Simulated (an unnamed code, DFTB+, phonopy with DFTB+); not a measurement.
# N (P6_3/mmc): a ladder of cost for phonons, part 2 of 5

Aim: how near do cheap force models come to DFT for the phonons of N (P6_3/mmc)?

unnamed code; DFT LDA, scalar-relativistic, plane waves, PAW (first level; the others are named where they enter).

So far. Step 2 (A first look): A gap of 6.9 eV opens on this mesh, so the crystal is taken as an insulator; the start stands at -2.3 GPa.

## (5) Relaxation

The search is taken up again from its last cell.

File input.yaml:

```yaml
crystal:
  lattice:
    - [3.5367202533, 2.5e-09, 0.0]
    - [-1.7683601288, 3.0628895842, 0.0]
    - [0.0, 0.0, 6.8065254982]
  atoms:
    - { symbol: "N", position: [0.3333333333, 0.6666666667, 0.3303669312] }
    - { symbol: "N", position: [0.3333333333, 0.6666666667, 0.1696330688] }
    - { symbol: "N", position: [0.6666666667, 0.3333333333, 0.8303669312] }
    - { symbol: "N", position: [0.6666666667, 0.3333333333, 0.6696330688] }
kpoints:
  mp_grid: { grid: [6, 6, 4] }
hamiltonian:
  xc: lda
scf:
  occupations: { method: gaussian, width: 0.02 }
output:
  forces: true
  stress: true
  eigenvalues: true
  write_density: true
  write_potential: true
  elf: true
  volumetric_format: npy
relax:
  adjacent_minimum: "off"
  f_tol: 0.005
  max_steps: 80
  cell: { stress_tol: 0.05 }
```

On the command line:

```bash
$ dft run input.yaml --threads 2 --pin off --max-ram 5120MiB --backend cpu --events-out ev --progress --plain --runs-dir out
```

Numbers of over 12 decimals in the logs are rounded to 6 here.

The program printed:

```text
[...]
Crystal: 4 atoms, lattice volume = 73.732 Å³
Basis set: ecut = 420 eV, 1445 PW (Γ)
Bands: 14, of which v1, the nominal top of the filled ones, is band 10 counted from 1 (9 counted from 0)
Symmetry: 24 space group operations
[...]
k-points: 21 of 144
[...]
SCF iter   1: F=—  HF=-1494.518467 eV  |F-HF|=—  |Δ(HF+E_count)|=         —  Δρ=7.38e-3  dr2=4.38e-2  ethr=1.77e-3  ⟨swp⟩=5.4  Hψ=1604  notcnv=0
[...]
SCF iter   6: F=-1494.504171 eV  HF=-1494.504171 eV  |F-HF|=1.07e-9  |Δ(HF+E_count)|=   2.37e-8  Δρ=2.24e-6  dr2=1.96e-9  ethr=1.72e-10  ⟨swp⟩=5.9  Hψ=1757  notcnv=0
SCF 1 converged in 6 iterations: F = -1494.504171 eV  dr2 = 1.96e-9
[...]
relax step   1: F+E_penalty+E_count = -1494.50417061 eV  Δ(F+E_penalty+E_count) = +0.000e0 eV  max|allowed force component| = 4.911e-3 eV/Å  Δτ_max = 0.0000 Å  P = +0.002 GPa  Ω = 73.732 Å³  (6 SCF iters, dr2 threshold 1.00e-7 eV, accepted)
[...]
SCF 2 converged in 3 iterations: F = -1494.504171 eV  dr2 = 2.45e-11
relax step   2: F+E_penalty+E_count = -1494.50417061 eV  Δ(F+E_penalty+E_count) = -3.727e-10 eV  max|allowed force component| = 4.844e-3 eV/Å  Δτ_max = 0.0000 Å  P = +0.002 GPa  Ω = 73.732 Å³  stress off target by 4.27e-2 GPa  SCF on the basis re-selected at this cell (its energy is not comparable with the rows above)  (3 SCF iters)
basis re-selected at this cell: Δ(F+E_penalty+E_count) = -3.727e-10 eV, ΔP = -0.000 GPa vs the last step (what re-selecting the basis moved, of the pressure what is left beyond the Pulay correction that the steps carried, after the strain that the cell walked since its last selection, with what the two solves' SCF thresholds leave and, on support functions, any second-order correction that the steps lacked; it is no  [...]
SCF converged after 3 iterations
Free energy (F): -1494.504171 eV
[...]
Internal energy: -1494.504171 eV  (E = F + TS)
E sigma→0 (E₀):  -1494.504171 eV
Fermi energy:    -1.094630 eV
[...]
--- Forces (eV/Å), atoms counted from 1 ---
  atom   1  N      0.00000000     0.00000000     0.00484383
  atom   2  N      0.00000000     0.00000000    -0.00484383
  atom   3  N      0.00000000    -0.00000000     0.00484383
  atom   4  N     -0.00000000    -0.00000000    -0.00484383
  max |Σ_I F_I| component: 1.73e-18 eV/Å
--- Stress (GPa, compression-positive) ---
       -0.018976      -0.000000      -0.000000
        0.000000      -0.018976       0.000000
       -0.000000       0.000000       0.042678
  P = ⅓ Tr σ = 0.0016 GPa (0.016 kbar)
--- Band table (eV; the first three rows and the last of 21) ---
  k-point 0: bands = [... 6 lower, -6.1867, -6.0610, -6.0610, -4.2873, 3.5716, 3.5716, 4.1060, 4.1060]
  k-point 1: bands = [... 6 lower, -6.0798, -6.0798, -5.8203, -4.5011, 3.6465, 3.6465, 4.0249, 4.0249]
  k-point 2: bands = [... 6 lower, -6.1246, -6.1246, -5.0747, -5.0747, 3.8318, 3.8318, 3.8318, 3.8318]
  k-point 20: bands = [... 6 lower, -6.6314, -6.6314, -4.9038, -4.9038, 2.8806, 2.8806, 3.1185, 3.1185]
--- Relaxed structure (1 steps of the walk, 1 accepted, 1 SCFs on fresh bases) ---
[...]
cell:  # Å, volume = 73.7323 Å³
    - [3.536720, 2.4913030482115615e-9, 0.0]
    - [-1.768360, 3.062890, 0.0]
    - [0.0, 0.0, 6.8065254982]
  atoms:
    - { symbol: N, position: [0.333333, 0.666667, 0.3303669312] }
    - { symbol: N, position: [0.333333, 0.666667, 0.169633] }
    - { symbol: N, position: [0.666667, 0.333333, 0.8303669312] }
    - { symbol: N, position: [0.666667, 0.333333, 0.6696330688] }
```

The job ended after 1.2 s (2 threads of AMD EPYC 9R45, shared host; peak memory 0.38 GiB; 1.5 s of CPU time).

Little changed from the start: no atom moved by 0.005 Å and no cell edge by 0.1 %.

Numbers from this step:

```
pressure : 0.001575 GPa
```

## (6) Tight relaxation

Linear response wants forces and stress near zero, so the relaxation is tightened. Mesh or smearing change with it, which can move the cell a little.

input.yaml, the sections that differ from step 5:

```yaml
scf:
  occupations: { method: fixed }
output:
  forces: true
  stress: true
  eigenvalues: true
relax:
  adjacent_minimum: "off"
  f_tol: 0.001
  max_steps: 60
  cell: { stress_tol: 0.01 }
# crystal, kpoints, hamiltonian: as in step 5
```

The program printed:

```text
[...]
Crystal: 4 atoms, lattice volume = 73.732 Å³
Basis set: ecut = 420 eV, 1445 PW (Γ)
Bands: 14, of which v1, the nominal top of the filled ones, is band 10 counted from 1 (9 counted from 0)
Symmetry: 24 space group operations
[...]
k-points: 21 of 144
[...]
SCF iter   1: F=—  HF=-1494.518467 eV  |F-HF|=—  |Δ(HF+E_count)|=         —  Δρ=7.38e-3  dr2=4.38e-2  ethr=1.77e-3  ⟨swp⟩=3.4  Hψ=1384  notcnv=0  defer=23
[...]
SCF iter   6: F=-1494.504171 eV  HF=-1494.504171 eV  |F-HF|=1.89e-9  |Δ(HF+E_count)|=   2.29e-8  Δρ=2.87e-6  dr2=3.42e-9  ethr=1.93e-10  ⟨swp⟩=3.2  Hψ=1339  notcnv=0
SCF 1 converged in 6 iterations: F = -1494.504171 eV  dr2 = 3.42e-9
[...]
relax step   1: F+E_penalty+E_count = -1494.50417061 eV  Δ(F+E_penalty+E_count) = +0.000e0 eV  max|allowed force component| = 4.940e-3 eV/Å  Δτ_max = 0.0000 Å  P = +0.002 GPa  Ω = 73.732 Å³  (6 SCF iters, dr2 threshold 1.00e-7 eV, accepted)
[...]
relax step   2: F+E_penalty+E_count = -1494.50461842 eV  Δ(F+E_penalty+E_count) = -4.478e-4 eV  max|allowed force component| = 1.975e-4 eV/Å  Δτ_max = 0.0017 Å  P = -0.008 GPa  Ω = 73.682 Å³  energy of the carried Pulay correction = +1.983e-4 eV  (4 SCF iters, dr2 threshold 5.40e-8 eV, accepted)
[...]
relax step   5: F+E_penalty+E_count = -1494.50555113 eV  Δ(F+E_penalty+E_count) = -8.912e-6 eV  max|allowed force component| = 1.470e-3 eV/Å  Δτ_max = 0.0000 Å  P = +0.002 GPa  Ω = 73.498 Å³  energy of the carried Pulay correction = +9.210e-4 eV  (3 SCF iters, dr2 threshold 2.93e-9 eV, accepted)
[...]
relax step  10: F+E_penalty+E_count = -1494.50381605 eV  Δ(F+E_penalty+E_count) = -4.226e-5 eV  max|allowed force component| = 2.193e-5 eV/Å  Δτ_max = 0.0000 Å  P = -0.002 GPa  Ω = 73.458 Å³  energy of the carried Pulay correction = +3.136e-5 eV  (5 SCF iters, accepted)
[...]
relax step  13: F+E_penalty+E_count = -1494.50393635 eV  Δ(F+E_penalty+E_count) = -7.236e-5 eV  max|allowed force component| = 1.105e-4 eV/Å  Δτ_max = 0.0000 Å  P = +0.002 GPa  Ω = 73.433 Å³  stress off target by 7.96e-3 GPa  SCF on the basis re-selected at this cell (its energy is not comparable with the rows above)  (5 SCF iters)
[...]
SCF converged after 5 iterations
Free energy (F): -1494.503936 eV
[...]
Internal energy: -1494.503936 eV  (E = F + TS)
E sigma→0 (E₀):  -1494.503936 eV
Fermi energy:    -4.290414 eV
[...]
--- Forces (eV/Å), atoms counted from 1 ---
  atom   1  N     -0.00000000    -0.00000000     0.00011053
  atom   2  N      0.00000000    -0.00000000    -0.00011053
  atom   3  N     -0.00000000     0.00000000     0.00011053
  atom   4  N      0.00000000     0.00000000    -0.00011053
  max |Σ_I F_I| component: 8.67e-19 eV/Å
--- Stress (GPa, compression-positive) ---
        0.006356       0.000000      -0.000000
        0.000000       0.006356      -0.000000
       -0.000000      -0.000000      -0.007956
  P = ⅓ Tr σ = 0.0016 GPa (0.016 kbar)
--- Band table (eV; the first three rows and the last of 21) ---
  k-point 0: bands = [... 6 lower, -6.1509, -6.0318, -6.0318, -4.2904, 3.6177, 3.6177, 4.1313, 4.1313]
  k-point 1: bands = [... 6 lower, -6.0496, -6.0496, -5.8100, -4.5041, 3.6896, 3.6896, 4.0528, 4.0528]
  k-point 2: bands = [... 6 lower, -6.0923, -6.0923, -5.0725, -5.0725, 3.8676, 3.8676, 3.8676, 3.8676]
  k-point 20: bands = [... 6 lower, -6.6244, -6.6244, -4.8755, -4.8755, 2.8931, 2.8931, 3.1230, 3.1230]
--- Relaxed structure (10 steps of the walk, 9 accepted, 3 SCFs on fresh bases) ---
[...]
cell:  # Å, volume = 73.4329 Å³
    - [3.518676, 2.4785924065826237e-9, 0]
    - [-1.759338, 3.047263, 0]
    - [-1.3581401440522005e-19, 0, 6.848592]
  atoms:
    - { symbol: N, position: [0.333333, 0.666667, 0.329876] }
    - { symbol: N, position: [0.333333, 0.666667, 0.170124] }
    - { symbol: N, position: [0.666667, 0.333333, 0.829876] }
    - { symbol: N, position: [0.666667, 0.333333, 0.670124] }
```

Elapsed: 2.1 s, on 2 threads; peak memory 0.37 GiB.

Step by step:

| step | energy less that of the first step (eV) | largest force component (eV/Å) | pressure (GPa) | volume (Å³) |
| --- | --- | --- | --- | --- |
| 1 | 0.0000 | 0.0049 | 0.00 | 73.73 |
| 2 | -0.0004 | 0.0002 | -0.01 | 73.68 |
| 3 | -0.0013 | 0.0123 | 0.02 | 73.51 |
| 4 | -0.0014 | 0.0068 | -0.01 | 73.50 |
| 5 | -0.0014 | 0.0015 | 0.00 | 73.50 |
| 6 | -0.0014 | 0.0000 | 0.00 | 73.50 |
| 7* | 0.0004 | 0.0026 | -0.01 | 73.50 |
| 8 | 0.0004 | 0.0025 | 0.00 | 73.47 |
| 9 | 0.0003 | 0.0102 | -0.02 | 73.44 |
| 10 | 0.0004 | 0.0000 | 0.00 | 73.46 |
| 11* | 0.0003 | 0.0006 | -0.01 | 73.46 |
| 12 | 0.0003 | 0.0005 | 0.00 | 73.43 |
| 13* | 0.0002 | 0.0001 | 0.00 | 73.43 |

Relaxation steps marked * repeat the geometry before them on a plane-wave basis chosen anew for their cell, so energy and pressure can jump there. Relaxation step 9 was tried and not accepted.

Forces are held to the 24 operations that the run works with; a distortion that breaks them can't arise in this run.

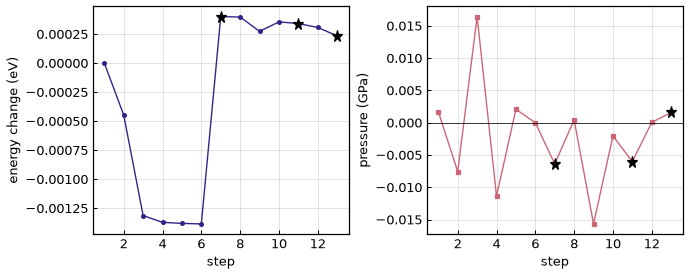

Energy and pressure along the relaxation. Stars mark steps on a basis chosen anew.

| conventional cell, symmetrised | before | after | change |
| --- | --- | --- | --- |
| a (Å) | 3.537 | 3.519 | -0.5 % |
| b (Å) | 3.537 | 3.519 | -0.5 % |
| c (Å) | 6.807 | 6.849 | +0.6 % |
| volume (Å³/atom) | 18.43 | 18.36 | -0.4 % |

Final coordinates:

```xyz
4
Lattice="3.5187 0.0000 0.0000 -1.7593 3.0473 0.0000 0.0000 0.0000 6.8486" Properties=species:S:1:pos:R:3 pbc="T T T"
N     0.0000    2.0315    2.2592
N     0.0000    2.0315    1.1651
N     1.7593    1.0158    5.6835
N     1.7593    1.0158    4.5894
```

Worked out from the results:

```yaml
pressure: 0.001585 GPa
gap_on_the_k_mesh: 6.403 eV
volume_per_atom: 18.36 Å³
```

The pressure is down to 0.002 GPa, small enough for phonons.

## (7) Reference phonons by linear response

Linear response needs no supercell and no finite shift, so it serves as the reference. The response to a field is asked too, for the Born charges and infrared strengths.

File input.yaml:

```yaml
crystal:
  lattice:
    - [3.5186758859, 2.5e-09, 0.0]
    - [-1.7593379451, 3.0472627037, 0.0]
    - [0.0, 0.0, 6.8485922543]
  atoms:
    - { symbol: "N", position: [0.3333333333, 0.6666666667, 0.3298756474] }
    - { symbol: "N", position: [0.3333333333, 0.6666666667, 0.1701243526] }
    - { symbol: "N", position: [0.6666666667, 0.3333333333, 0.8298756474] }
    - { symbol: "N", position: [0.6666666667, 0.3333333333, 0.6701243526] }
kpoints:
  mp_grid: { grid: [6, 6, 4] }
hamiltonian:
  xc: lda
scf:
  occupations: { method: fixed }
output:
  eigenvalues: true
phonons:
  method: dfpt
  dielectric: true
  rigid_motions: translations
  qmesh: [3, 3, 2]
  temperatures: { t_max: 1000, t_step: 50 }
  qpath:
    path:
      - [[0.0, 0.0, 0.0], [0.5, 0.0, 0.0], [0.33333333, 0.33333333, 0.0], [0.0, 0.0, 0.0], [0.0, 0.0, 0.5], [0.5, 0.0, 0.5], [0.33333333, 0.33333333, 0.5], [0.0, 0.0, 0.5]]
      - [[0.5, 0.0, 0.5], [0.5, 0.0, 0.0]]
      - [[0.33333333, 0.33333333, 0.5], [0.33333333, 0.33333333, 0.0]]
    npoints: 12
```

The program printed:

```text
[...]
Crystal: 4 atoms, lattice volume = 73.433 Å³
Basis set: ecut = 420 eV, 1421 PW (Γ), exchange–correlation on 48×48×96 points (8 copies of the dense FFT grid, shifted against one another)
Bands: 14, of which v1, the nominal top of the filled ones, is band 10 counted from 1 (9 counted from 0)
Symmetry: 24 space group operations
k-points: 47 of 144 (irreducible under 2 space group operations, time reversal used)
[...]
SCF iter   1: F=—  HF=-1494.518322 eV  |F-HF|=—  |Δ(HF+E_count)|=         —  Δρ=7.38e-3  dr2=4.39e-2  ethr=1.77e-3  ⟨swp⟩=3.4  Hψ=3084  notcnv=0  defer=53
[...]
SCF iter   8: F=-1494.503938 eV  HF=-1494.503938 eV  |F-HF|=3.87e-12  |Δ(HF+E_count)|=  9.41e-11  Δρ=1.22e-7  dr2=6.89e-12  ethr=1.00e-12  ⟨swp⟩=7.0  Hψ=3606  notcnv=0
SCF 1 converged in 8 iterations: F = -1494.503938 eV  dr2 = 6.89e-12
[...]
DFPT response loops at Γ: preconditioner auto → none (the input reference at scf.mixing.eps_inf says where Resta's filter doesn't serve); β = 0.50; Broyden in place of MSR1
NSCF: frozen V_eff on 21 k-points
[...]
DFPT response loops at q = (0, 0, -0.5) (fractional): preconditioner auto → Resta (q_TF=auto, 2.197 Å⁻¹)  ε∞=3.1 (no band partly filled); β = 1.00, the filter's whole step (`scf.mixing.beta` (0.50) is not read by the response loops at its default; to damp them type it under 1.00, their step now; it binds the ground state too); Broyden in place of MSR1
[...]
SCF converged after 8 iterations
Free energy (F): -1494.503938 eV
[...]
Internal energy: -1494.503938 eV  (E = F + TS)
E sigma→0 (E₀):  -1494.503938 eV
Fermi energy:    -4.290412 eV
[...]
--- Band table (eV; the first three rows and the last of 47) ---
  k-point 0: bands = [... 6 lower, -6.1509, -6.0318, -6.0318, -4.2904, 3.6177, 3.6177, 4.1313, 4.1313]
  k-point 1: bands = [... 6 lower, -6.0496, -6.0496, -5.8100, -4.5041, 3.6896, 3.6896, 4.0528, 4.0528]
  k-point 2: bands = [... 6 lower, -6.0923, -6.0923, -5.0725, -5.0725, 3.8676, 3.8676, 3.8676, 3.8676]
  k-point 46: bands = [... 6 lower, -6.4771, -6.3535, -5.0406, -4.6392, 2.3997, 2.9995, 3.2554, 3.8009]
--- Phonons (Γ-DFPT): 2 representative perturbations + reference, on 47 of 144 k-points (Σ response iterations 6) ---
  k mesh reduced under 2 symmetry operations, with k and −k counted as one. Each operation leaves every solved perturbation unchanged. A smaller set is not considered because the run solves the response to a homogeneous field
  ASR residual: 1.342e-4 → 0.000e0 eV/Å²; symmetrization residual: 3.535e-6 eV/Å²
  ASR residual per site (eV/Å²): 1.34e-4 1.34e-4 1.34e-4 1.34e-4
  Γ frequencies (cm⁻¹): -69.10 -69.10 0.00 0.00 0.00 80.36 80.36 92.55 106.20 106.20 2379.12 2380.86
  ε∞ (high-frequency dielectric tensor):
        1.661570     0.000000     0.000000
        0.000000     1.661570     0.000000
        0.000000     0.000000     2.025693
  softest optical mode at Γ: -69.10 cm⁻¹; the repairs (sum rule, projections) moved no ω² at Γ by more than (1.85 cm⁻¹)²
  Born effective charges Z* (e; rows j = field, columns β = displacement):
    site 0:
         0.00000    0.00000    0.00000
        -0.00000    0.00000    0.00000
         0.00000    0.00000    0.00000
    site 1:
         0.00000   -0.00000   -0.00000
         0.00000    0.00000   -0.00000
        -0.00000   -0.00000    0.00000
    site 2:
         0.00000   -0.00000    0.00000
         0.00000    0.00000   -0.00000
        -0.00000   -0.00000    0.00000
    site 3:
         0.00000   -0.00000    0.00000
        -0.00000    0.00000    0.00000
        -0.00000    0.00000    0.00000
  Z* charge neutrality: 7.598e-5 e pre-enforcement
  k-mesh period / interband length: 21.1 Å / 0.64 Å = 32.80 at k = (0.0000, -0.5000, 0.0000), direct gap 6.618 eV — 14 or more, which is no proof of convergence
  optical modes at Γ without the LO–TO term, one row a degenerate level:
      ω (cm⁻¹)  modes    IR ((D/Å)²/amu)
        -69.10      2             0.0000
         80.36      2             0.0000
         92.55      1             0.0000
        106.20      2             0.0000
       2379.12      1             0.0000
       2380.86      1             0.0000
  optical modes at Γ + LO–TO along q̂ = [1.0000, 0.0000, 0.0000]:
      ω (cm⁻¹)  modes    IR ((D/Å)²/amu)
        -69.10      2             0.0000
         80.36      2             0.0000
         92.55      1             0.0000
        106.20      2             0.0000
       2379.12      1             0.0000
       2380.86      1             0.0000
  optical modes at Γ + LO–TO along q̂ = [0.0000, 1.0000, 0.0000]:
      ω (cm⁻¹)  modes    IR ((D/Å)²/amu)
        -69.10      2             0.0000
         80.36      2             0.0000
         92.55      1             0.0000
        106.20      2             0.0000
       2379.12      1             0.0000
       2380.86      1             0.0000
  optical modes at Γ + LO–TO along q̂ = [0.0000, 0.0000, 1.0000]:
      ω (cm⁻¹)  modes    IR ((D/Å)²/amu)
        -69.10      2             0.0000
         80.36      2             0.0000
         92.55      1             0.0000
        106.20      2             0.0000
       2379.12      1             0.0000
       2380.86      1             0.0000
--- Phonons (arbitrary-q DFPT): 6 irreducible q on the 3×3×2 mesh ---
  q = [0.0000, 0.0000, 0.0000] (star 1, of the zone-centre solve; hermiticity 2.42e-8, symmetrization 2.01e-8): -69.10 -69.10 -0.00 0.00 0.00 80.36 80.36 92.55 106.20 106.20 2379.12 2380.86
  q = [0.0000, 0.0000, -0.5000] (star 1, 2 solved perturbations in 71 linear systems a pass and spin channel, the states on 47 of 144 k-point pairs; hermiticity 4.85e-9, symmetrization 2.42e-9): -40.88 -40.88 -40.88 -40.88 66.46 66.46 90.77 90.77 90.77 90.77 2379.99 2379.99
  q = [0.0000, 0.3333, 0.0000] (star 6, 3 solved perturbations on 84 of 144 k-point pairs; hermiticity 1.62e-8, symmetrization 2.35e-9): -85.61 -74.82 -35.43 24.25 61.36 86.99 89.01 90.73 108.52 113.66 2378.19 2378.58
[...]
sum rule: each row above includes the acoustic sum rule's correction from the zone centre's row sums; it moved no ω² by more than (1.61 cm⁻¹)²
  mesh force constants: q→R imaginary residual 1.30e-16; ASR residual 1.342e-4 → 0.000e0 eV/Å²; symmetrization residual 2.842e-14 eV/Å²
  interpolated dispersion: 111 rows × 12 modes
  density of states and harmonic sums: on the 21×21×10 q-mesh, interpolated from the force constants of a 3×3×2 supercell (no non-analytic term)
  largest difference from the sums on the solved wave vectors: F 8.43e-2 eV, S 1.08e-4 and C_V 2.33e-5 eV/K
  zero-point energy: 0.329155 eV/cell   skipped modes (ω ≤ 0): 864, of them read as no rigid motion or as one in doubt: 861 (2.991e0 modes/cell left out, lowest -100.42 cm⁻¹)   left out of the sums: 2.49e-1 of the cell's modes: C_V's classical limit lies that fraction below 3 k_B per atom; for a crystal, a wire or a layer, F and S can be off by more, and a phonons.interpolated_qmesh denser along its periods is the remedy for the sampling
```

Run time: 14 s. Hardware: 2 threads; peak memory 0.57 GiB; 27 s of CPU time.

Worked out from the results:

```
sum-rule residual before enforcement                               : 1.34e-4 eV/Å²
miss of the charge sum rule                                        : 7.60e-5 e
lowest frequency on the path                                       : -100.4 cm⁻¹
share of modes beyond 3i cm⁻¹ on the dense interpolated mesh       : 0.2489
highest optical zone-centre mode (no LO-TO term)                   : 2381 cm⁻¹
lowest optical zone-centre mode                                    : -69.1 cm⁻¹
mean high-frequency dielectric constant                            : 1.783
largest Born charge in size (third of the trace)                   : 0 e
lowest mode on the q mesh (acoustic ones at the zone centre apart) : -100.4 cm⁻¹
```

Frequencies (cm⁻¹) at each irreducible wavevector; negative means imaginary. Frequencies by wavevector:

| q (fractions) | star | mode 1 | mode 2 | mode 3 | mode 4 | mode 10 | mode 11 | mode 12 |
| --- | --- | --- | --- | --- | --- | --- | --- | --- |
| 0 0 0 | 1 | -69.1 | -69.1 | 0 | 0 | 106.2 | 2379 | 2381 |
| 0 0 -0.5 | 1 | -40.88 | -40.88 | -40.88 | -40.88 | 90.77 | 2380 | 2380 |
| 0 0.3333 0 | 6 | -85.61 | -74.82 | -35.43 | 24.25 | 113.7 | 2378 | 2379 |
| 0 0.3333 -0.5 | 6 | -47.69 | -47.69 | 16.01 | 16.01 | 98.98 | 2378 | 2378 |
| 0.3333 0.3333 0 | 2 | -100.4 | -58.53 | -58.53 | 48.11 | 121.9 | 2378 | 2378 |
| 0.3333 0.3333 -0.5 | 2 | -48.3 | -48.3 | 27.72 | 27.72 | 104 | 2378 | 2378 |

No LO-TO term; unit eigenvectors of the mass-weighted matrix. Modes at Γ (negative means imaginary):

| mode | frequency (cm⁻¹) |
| --- | --- |
| 1 | -69.1 |
| 2 | -69.1 |
| 3 | 0.0 |
| 4 | 0.0 |
| 5 | 0.0 |
| 6 | 80.4 |
| 7 | 80.4 |
| 8 | 92.6 |
| 9 | 106.2 |
| 10 | 106.2 |
| 11 | 2379.1 |
| 12 | 2380.9 |

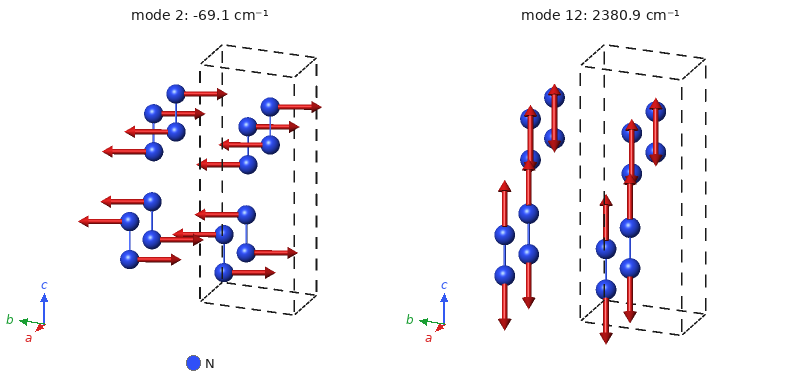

Displacement patterns of modes 2 and 12 at Γ; arrows are exaggerated. 2×2×1 cells are drawn.

The lowest mode on the 3×3×2 mesh, acoustic ones at Γ apart, is imaginary, 100i cm⁻¹.

(Part 2 of 5 ends here.)

[Host names and launcher messages were left out of these logs when they were recorded.]

[Logs are printed without paths, hosts, clocks, repeated set-up lines and the standing remarks that a program may print on its own settings, such as how far it seeks lower states.]

[Hosts, paths, dates, database ids (printed as entryN), source tags and the programs' standing remarks are cut or masked in the printed files.]
